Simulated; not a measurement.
**C₂H₅BO: one molecule under many settings**

Aim: run C₂H₅BO under a spread of inputs, and see what each costs and gives.

Method: the settings change from run to run; program: unnamed code, Gaussian basis.

### 1 The molecule

An earlier PBE0-D4 in a triple-zeta def2 set relaxation fixed the geometry.

SMILES `BC(=C)O`, 9 atoms, charge 0, spin multiplicity 1.

Atoms are counted from 1 here; the program's logs count them from 0.

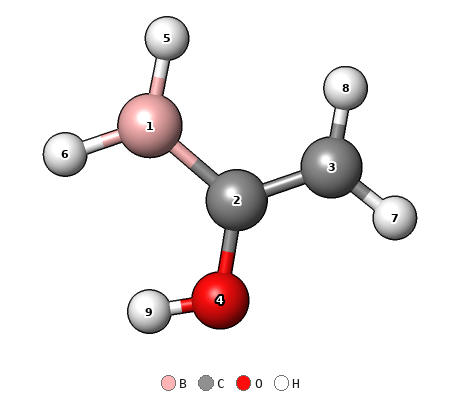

The structure; boron pink, carbon grey, oxygen red, hydrogen white; atoms are numbered from 1 in the order of the file.

### 2 B97M-V/def2-SVP

Options: a grid of angular degree 23.

in.yaml reads:

```yaml
crystal:
  periodic: [false, false, false]
  atoms:
    - {symbol: B, position_ang: [0.224646, 1.242845, 0.118693]}
    - {symbol: C, position_ang: [-0.088509, -0.258122, 0.152678]}
    - {symbol: C, position_ang: [0.095792, -1.008664, -0.946987]}
    - {symbol: O, position_ang: [-0.555475, -0.862804, 1.284103]}
    - {symbol: H, position_ang: [0.630784, 1.737971, -0.887241]}
    - {symbol: H, position_ang: [0.062310, 1.916862, 1.098874]}
    - {symbol: H, position_ang: [-0.114138, -2.073459, -0.961230]}
    - {symbol: H, position_ang: [0.464759, -0.542711, -1.849236]}
    - {symbol: H, position_ang: [-0.631668, -0.198220, 1.973245]}
basis:
  gaussian: {orbitals: def2-SVP, final_grid: {core_spheres: 8, valence_spheres: 7, degree: 23}}
hamiltonian: {xc: {name: B97M-V}}
output: {forces: true}
```

Launch:

```console
$ dft run in.yaml --threads 2 --pin off --events-out ev --progress --plain --max-ram 4352MiB
```

The program printed:

```text
Functional definition: B97M-V
  name "B97M-V"
  cite "Mardirossian & Head-Gordon, J. Chem. Phys. 142, 074111 (2015) doi:10.1063/1.4907719"
  cite "Becke, J. Chem. Phys. 107, 8554 (1997) doi:10.1063/1.475007"
  cite "Vydrov & Van Voorhis, J. Chem. Phys. 133, 244103 (2010) doi:10.1063/1.3521275"
  # Of w^i u^j: cxij and so on, Table III.
  parameter cx00 = 1.000
  parameter cx01 = 1.308
  parameter cx02 = 1.901
  parameter cx10 = 0.416
  parameter cx11 = 3.070
  parameter css00 = 1.000
  parameter css02 = -1.855
  parameter css10 = -5.668
  parameter css32 = -20.497
  parameter css42 = -20.364
  parameter cos00 = 1.000
  parameter cos01 = 1.573
  parameter cos03 = -6.298
  parameter cos10 = 2.535
  parameter cos32 = -6.427
  parameter b = 6.0
  parameter c = 0.01
  gx(w, u) = cx00 + cx01*u + cx02*u^2 + (cx10 + cx11*u)*w
  gss(w, u) = css00 + css02*u^2 + css10*w + (css32*w^3 + css42*w^4)*u^2
  gos(w, u) = cos00 + cos01*u + cos03*u^3 + cos10*w + cos32*w^3*u^2
  exchange = spin_sum(e_x_unif_s*gx(b97_w, b97_u_x))
  correlation = spin_sum(e_c_pw_mod_same_spin*gss(b97_w, b97_u_same))
      + integral(e_c_pw_mod_opposite_spin*gos(b97_w_opposite, b97_u_opposite)) + vv10(b, c)
903 factors; their error is unknown
mean field evaluation 1: about -4868.3684 eV, gradient 4.5e1 eV
mean field evaluation 2: about -4860.1537 eV, gradient 6.9e1 eV
mean field evaluation 4: about -4873.0951 eV, gradient 8.5e0 eV
mean field evaluation 8: about -4873.2787 eV, gradient 2.7e-1 eV
mean field evaluation 16: about -4873.2397 eV, gradient 4.2e-5 eV
mean field -4873.23973334 eV, -179.0882569995 hartree, gradient 4.2e-5 eV, S^2 0.000000; 0 other end points of the search recorded, 0 dependent functions left out
the calculation of the forces begins
reference -4873.23977696 eV, -179.0882586026 hartree; 15, 15 occupied and 66, 66 virtual orbitals, 903 factors
Total energy: -4873.23977696 eV, -179.0882586026 hartree
Atom 0 at     0.224646     1.242845     0.118693 Å, force    -0.038843    -0.181507     0.006995 eV/Å
Atom 1 at    -0.088509    -0.258122     0.152678 Å, force    -0.123754     0.229558     0.557371 eV/Å
Atom 2 at     0.095792    -1.008664    -0.946987 Å, force     0.053849    -0.181317    -0.295455 eV/Å
Atom 3 at    -0.555475    -0.862804     1.284103 Å, force     0.023613    -0.028868    -0.096271 eV/Å
Atom 4 at     0.630784     1.737971    -0.887241 Å, force     0.073068     0.113620    -0.164632 eV/Å
Atom 5 at     0.062310     1.916862     1.098874 Å, force    -0.027803     0.125704     0.174259 eV/Å
Atom 6 at    -0.114138    -2.073459    -0.961230 Å, force    -0.038572    -0.177603     0.008281 eV/Å
Atom 7 at     0.464759    -0.542711    -1.849236 Å, force     0.058980     0.048216    -0.161423 eV/Å
Atom 8 at    -0.631668    -0.198220     1.973245 Å, force     0.019462     0.052196    -0.029125 eV/Å
Dipole moment:    -0.002033     0.066932     0.050904 e Å
```

It took 11 s on 2 threads of Intel Xeon at 2.50GHz, shared host.

Largest force 0.615 eV/Å, dipole 0.40 D.

### 3 SVWN5/6-31G

Set apart from the defaults: high accuracy.

Changes to in.yaml since step 2:

```diff
@@ -13,4 +13,5 @@
 basis:
-  gaussian: {orbitals: def2-SVP, final_grid: {core_spheres: 8, valence_spheres: 7, degree: 23}}
-hamiltonian: {xc: {name: B97M-V}}
+  gaussian: {orbitals: 6-31G}
+hamiltonian: {xc: {name: SVWN5}}
+accuracy: high
 output: {forces: true}
```

Same command.

The program printed:

```text
Functional definition: SVWN5
  name "SVWN5"
  cite "Dirac, Proc. Camb. Phil. Soc. 26, 376 (1930) doi:10.1017/S0305004100016108"
  cite "Slater, Phys. Rev. 81, 385 (1951) doi:10.1103/PhysRev.81.385"
  cite "Vosko, Wilk & Nusair, Can. J. Phys. 58, 1200 (1980) doi:10.1139/p80-159"
  exchange = slater_x
  correlation = vwn5_c
1180 factors; integrals over basis functions are off by at most 3.5e-9 eV
mean field evaluation 1: about -4826.9634 eV, gradient 5.1e1 eV
mean field evaluation 2: about -4804.7892 eV, gradient 1.0e2 eV
mean field evaluation 4: about -4832.8784 eV, gradient 1.0e1 eV
mean field evaluation 8: about -4833.1696 eV, gradient 4.0e-1 eV
mean field evaluation 16: about -4833.1495 eV, gradient 4.4e-5 eV
mean field -4833.14950452 eV, -177.6149682646 hartree, gradient 1.2e-8 eV, S^2 0.000000; 0 other end points of the search recorded, 0 dependent functions left out
the calculation of the forces begins
reference -4833.14950682 eV, -177.6149683492 hartree; 15, 15 occupied and 31, 31 virtual orbitals, 1180 factors
Total energy: -4833.14950682 eV, -177.6149683492 hartree
Atom 0 at     0.224646     1.242845     0.118693 Å, force    -0.121719    -0.544392     0.038768 eV/Å
Atom 1 at    -0.088509    -0.258122     0.152678 Å, force     0.216369     0.890386    -0.121231 eV/Å
Atom 2 at     0.095792    -1.008664    -0.946987 Å, force     0.062851    -0.219789    -0.350964 eV/Å
Atom 3 at    -0.555475    -0.862804     1.284103 Å, force    -0.091658    -0.937492    -0.319048 eV/Å
Atom 4 at     0.630784     1.737971    -0.887241 Å, force     0.098184     0.127688    -0.237607 eV/Å
Atom 5 at     0.062310     1.916862     1.098874 Å, force    -0.036548     0.180048     0.239121 eV/Å
Atom 6 at    -0.114138    -2.073459    -0.961230 Å, force    -0.083865    -0.408652     0.005005 eV/Å
Atom 7 at     0.464759    -0.542711    -1.849236 Å, force     0.156622     0.161371    -0.407078 eV/Å
Atom 8 at    -0.631668    -0.198220     1.973245 Å, force    -0.200235     0.750832     1.153034 eV/Å
Dipole moment:     0.011178     0.110406     0.036399 e Å
```

Wall time 9 s (2 threads of Intel Xeon at 2.50GHz, shared host).

Largest force 1.390 eV/Å, dipole 0.56 D.

### 4 RPBE/def2-TZVP

Options: charge -1, multiplicity 2, atoms shaken by 0.08 Å, density fitting with def2-universal-jkfit, D3(BJ) dispersion.

in.yaml reads:

```yaml
crystal:
  periodic: [false, false, false]
  atoms:
    - {symbol: B, position_ang: [0.019908, 1.263662, 0.092342]}
    - {symbol: C, position_ang: [-0.098718, -0.139401, 0.176699]}
    - {symbol: C, position_ang: [0.157428, -1.160762, -0.840522]}
    - {symbol: O, position_ang: [-0.631899, -0.860618, 1.303235]}
    - {symbol: H, position_ang: [0.670250, 1.724366, -0.746471]}
    - {symbol: H, position_ang: [0.226345, 1.721476, 1.207989]}
    - {symbol: H, position_ang: [-0.114965, -2.161556, -1.043639]}
    - {symbol: H, position_ang: [0.493900, -0.403856, -1.921438]}
    - {symbol: H, position_ang: [-0.609485, -0.272322, 1.864922]}
basis:
  gaussian: {orbitals: def2-TZVP, fitting: {mean_field: def2-universal-jkfit}}
total_charge: -1
magnetization: {spin_polarized: true, initial_magnetization: 1}
hamiltonian: {xc: {name: RPBE}, dispersion: d3bj}
output: {forces: true}
```

The command is unchanged.

The program printed:

```text
Functional definition: RPBE
  name "RPBE"
  cite "Hammer, Hansen & Nørskov, Phys. Rev. B 59, 7413 (1999) doi:10.1103/PhysRevB.59.7413"
  cite "Perdew, Burke & Ernzerhof, Phys. Rev. Lett. 77, 3865 (1996) doi:10.1103/PhysRevLett.77.3865"
  parameter kappa = 0.804
  parameter beta = 0.06672455060314922
  exchange = rpbe_x(kappa = kappa, mu = beta*pi^2/3)
  correlation = pbe_c(beta = beta)
392 factors; integrals over basis functions are off by at most 8.8e-1 eV
mean field evaluation 1: about -4872.2829 eV, gradient 3.0e1 eV
mean field evaluation 2: about -4867.0495 eV, gradient 4.0e1 eV
mean field evaluation 4: about -4877.3604 eV, gradient 4.3e0 eV
mean field evaluation 8: about -4877.4673 eV, gradient 1.4e-1 eV
mean field evaluation 16: about -4877.4675 eV, gradient 1.3e-4 eV
mean field -4877.46750493 eV, -179.2436247401 hartree, gradient 1.8e-5 eV, S^2 0.763835; 0 other end points of the search recorded, 0 dependent functions left out
the calculation of the forces begins
reference -4877.46754621 eV, -179.2436262568 hartree; 16, 15 occupied and 138, 139 virtual orbitals, 392 factors
Total energy: -4878.24303588 eV, -179.2721249766 hartree
Atom 0 at     0.019908     1.263662     0.092342 Å, force     0.834895     2.503921     1.630213 eV/Å
Atom 1 at    -0.098718    -0.139401     0.176699 Å, force    -0.969858    -7.425914    -2.191563 eV/Å
Atom 2 at     0.157428    -1.160762    -0.840522 Å, force     1.527714     6.283589    -2.578326 eV/Å
Atom 3 at    -0.631899    -0.860618     1.303235 Å, force    -0.099073    -8.519978    -8.631042 eV/Å
Atom 4 at     0.670250     1.724366    -0.746471 Å, force     0.417402     0.707249    -1.243724 eV/Å
Atom 5 at     0.226345     1.721476     1.207989 Å, force    -0.461264     0.623161     0.257511 eV/Å
Atom 6 at    -0.114965    -2.161556    -1.043639 Å, force    -0.485946    -1.101719     0.290081 eV/Å
Atom 7 at     0.493900    -0.403856    -1.921438 Å, force    -0.804904    -2.611902     2.595814 eV/Å
Atom 8 at    -0.609485    -0.272322     1.864922 Å, force     0.041035     9.541592     9.871037 eV/Å
Dipole moment:    -0.152451    -0.542291     0.336320 e Å
```

Wall time 14 s (2 threads of Intel Xeon at 2.50GHz, shared host).

Largest force 13.729 eV/Å, ⟨S²⟩ 0.764.

### 5 PBEsol/6-31G

in.yaml reads:

```yaml
crystal:
  periodic: [false, false, false]
  atoms:
    - {symbol: B, position_ang: [0.224646, 1.242845, 0.118693]}
    - {symbol: C, position_ang: [-0.088509, -0.258122, 0.152678]}
    - {symbol: C, position_ang: [0.095792, -1.008664, -0.946987]}
    - {symbol: O, position_ang: [-0.555475, -0.862804, 1.284103]}
    - {symbol: H, position_ang: [0.630784, 1.737971, -0.887241]}
    - {symbol: H, position_ang: [0.062310, 1.916862, 1.098874]}
    - {symbol: H, position_ang: [-0.114138, -2.073459, -0.961230]}
    - {symbol: H, position_ang: [0.464759, -0.542711, -1.849236]}
    - {symbol: H, position_ang: [-0.631668, -0.198220, 1.973245]}
basis:
  gaussian: {orbitals: 6-31G}
hamiltonian: {xc: {name: PBEsol}}
```

The command is unchanged.

The program printed:

```text
Functional definition: PBEsol
  name "PBEsol"
  cite "Perdew et al., Phys. Rev. Lett. 100, 136406 (2008) doi:10.1103/PhysRevLett.100.136406"
  cite "Perdew, Burke & Ernzerhof, Phys. Rev. Lett. 77, 3865 (1996) doi:10.1103/PhysRevLett.77.3865"
  parent pbesol
  exchange = pbesol_x
  correlation = pbesol_c
615 factors; integrals over basis functions are off by at most 2.5e-4 eV
mean field evaluation 1: about -4844.3028 eV, gradient 4.9e1 eV
mean field evaluation 2: about -4824.7089 eV, gradient 9.4e1 eV
mean field evaluation 4: about -4849.5540 eV, gradient 1.0e1 eV
mean field evaluation 8: about -4849.8580 eV, gradient 3.6e-1 eV
mean field evaluation 16: about -4849.8371 eV, gradient 3.1e-5 eV
mean field -4849.83713422 eV, -178.2282273449 hartree, gradient 3.1e-5 eV, S^2 0.000000; 0 other end points of the search recorded, 0 dependent functions left out
reference -4849.83715696 eV, -178.2282281806 hartree; 15, 15 occupied and 31, 31 virtual orbitals, 615 factors
Total energy: -4849.83715696 eV, -178.2282281806 hartree
```

Run time: 3.6 s. Hardware: 2 threads of Intel Xeon at 2.50GHz, shared host.

### 6 PBE-QIDH/def2-mTZVP

Changes to in.yaml since step 5:

```diff
@@ -13,3 +13,3 @@
 basis:
-  gaussian: {orbitals: 6-31G}
-hamiltonian: {xc: {name: PBEsol}}
+  gaussian: {orbitals: def2-mTZVP}
+hamiltonian: {xc: {name: PBE-QIDH}}
```

Launched as before.

The program printed:

```text
Functional definition: PBE-QIDH
  name "PBE-QIDH"
  cite "Brémond, Sancho-García, Pérez-Jiménez & Adamo, J. Chem. Phys. 141, 031101 (2014) doi:10.1063/1.4890314"
  cite "Perdew, Burke & Ernzerhof, Phys. Rev. Lett. 77, 3865 (1996) doi:10.1103/PhysRevLett.77.3865"
  parameter a = 3^(-1/3)
  parameter c = 1/3
  exchange = (1 - a)*pbe_x + a*exact_x
  correlation = (1 - c)*pbe_c + c*(mp2_os + mp2_ss)
918 factors; integrals over basis functions are off by at most 1.1e-3 eV
mean field evaluation 1: about -4862.5859 eV, gradient 3.7e1 eV
mean field evaluation 2: about -4862.5856 eV, gradient 3.7e1 eV
mean field evaluation 4: about -4865.4989 eV, gradient 3.6e0 eV
mean field evaluation 8: about -4865.5283 eV, gradient 5.8e-2 eV
mean field evaluation 16: about -4865.5283 eV, gradient 2.5e-5 eV
mean field -4865.52829621 eV, -178.8048669123 hartree, gradient 4.3e-6 eV, S^2 0.000000; 0 other end points of the search recorded, 0 dependent functions left out
4 core orbitals not correlated: weight in the atoms' cores, before any rotation towards them, 1.000 or more for the frozen orbitals, at most 0.000 for the correlated occupied ones
reference -4865.52830803 eV, -178.8048673465 hartree; 11, 11 occupied and 81, 81 virtual orbitals, 918 factors
second order -16.56903591 eV of doubles, -0.00000000 eV of singles
Total energy: -4871.05132000 eV, -179.0078342928 hartree
```

Run time: 11 s. Hardware: 2 threads of Intel Xeon at 2.50GHz, shared host.

(Continued in part 2 of 2.)
